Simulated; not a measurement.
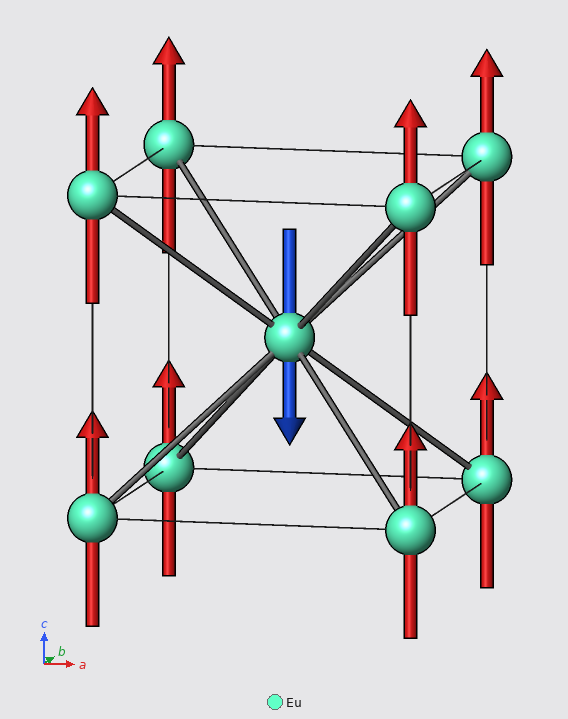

Drawn in the ball-and-stick manner and seen slightly off an axis. The simulation cell is outlined; an atom on or near a face, edge or corner is repeated at each equivalent position. Arrows are the site magnetic moments above 0.25 μB; longer means larger, and red and blue are up and down (without spin-orbit coupling the axis itself is arbitrary).

This is the state reached for Eu. Level of theory and settings: unnamed code, DFT, PBE0, plane waves (420 eV) with PAW, scalar-relativistic, k-point mesh 4×4×4, Fermi-Dirac smearing of 0.1 eV, collinear spins.

What do the arrows say about the order?

Antiferromagnetic (within this cell). Site moments: 1 Eu +7.0 μB and 1 Eu −7.0 μB. The net spin moment of the whole cell is 0.0 μB.

Its origin is a measured structure from the Crystallography Open Database. Earlier steps of the study may have refined or changed the cell and positions. It went into a calculation with the program.

The run behind this (2 atoms in its input) needed 40 s on 4 threads (processor not recorded). The program was a development build.
